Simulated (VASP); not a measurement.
# Atoms in PtSb

PtSb in the hexagonal space group P6₃/mmc, a = 4.165 Å and c = 5.477 Å. Cell and atoms were relaxed with PBEsol in VASP.

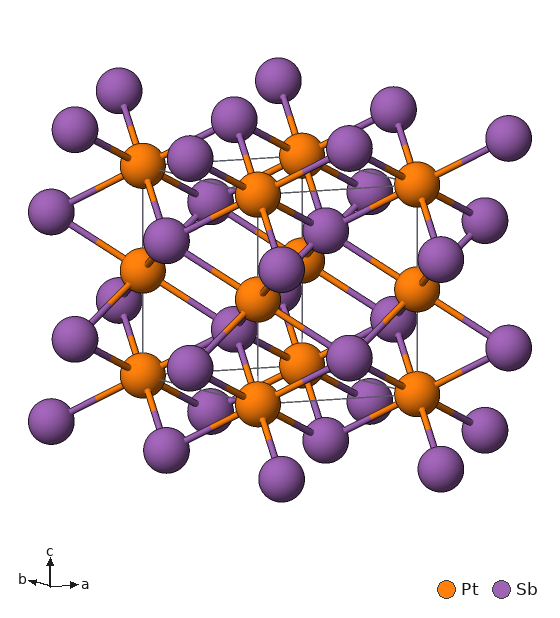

Thin lines mark the conventional cell. Atoms beyond the cell are drawn where they complete the neighbours of those inside.

## Questions

1. How many Sb atoms surround each Pt, and how are they arranged?
2. And seen from Sb: to which atoms is it bound?
3. Which formula do these two numbers give?

## Answers

1. Six Sb, at the corners of a distorted octahedron, 2.77 Å away.
2. To six Pt.
3. Each Pt has 6 bonds to Sb and each Sb has 6 to Pt, so there is 6/6 = 1 Sb for each Pt: PtSb.

Run time: 42 s on 8 MPI ranks of Intel Xeon Platinum 8259CL at 2.50GHz (Skylake/Cascade Lake), shared host (VASP, cell relaxation, PBEsol, SbPt, 4 atoms, k-mesh 9×9×6, cutoff 450 eV).
